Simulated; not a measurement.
# Thermal expansion of GaSb

GaSb in the cubic space group F4̄3m; a = 6.214 Å. Computed with PBE phonons from the program in the quasi-harmonic approximation.

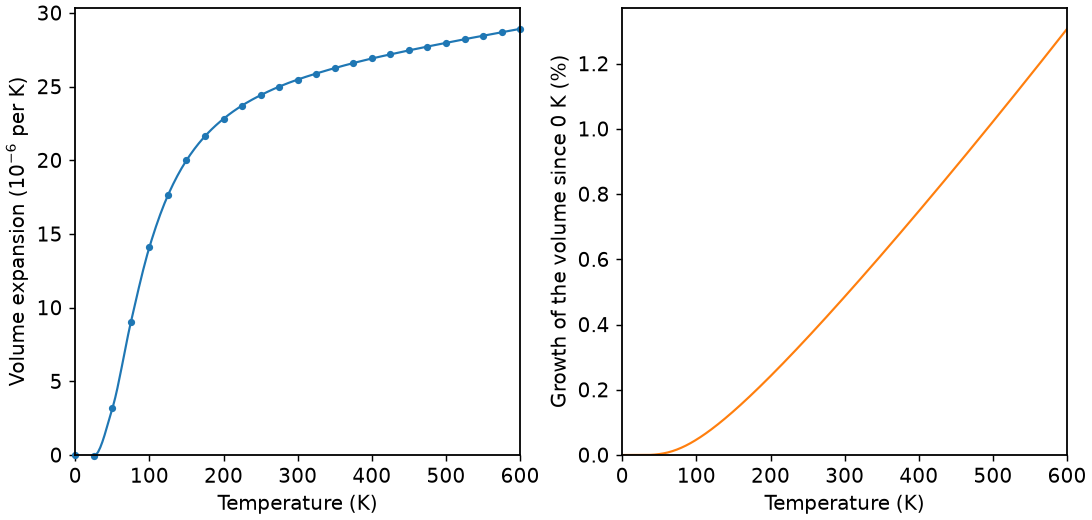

At 300 K the volume grows by 25.5 × 10⁻⁶ per kelvin, which is 8.5 × 10⁻⁶ for a length. From 0 to 600 K the volume grows by 1.31 % in all. The quasi-harmonic approximation behind this lets the phonons depend on the volume and on nothing else, which fails near melting.

Measured cost: 5.3 min on 4 threads of Arm Neoverse V2, shared host (DFPT phonons, PBE, GaSb, 2 atoms, k-mesh 12×12×12, cutoff 420 eV, q-mesh 4×4×4).
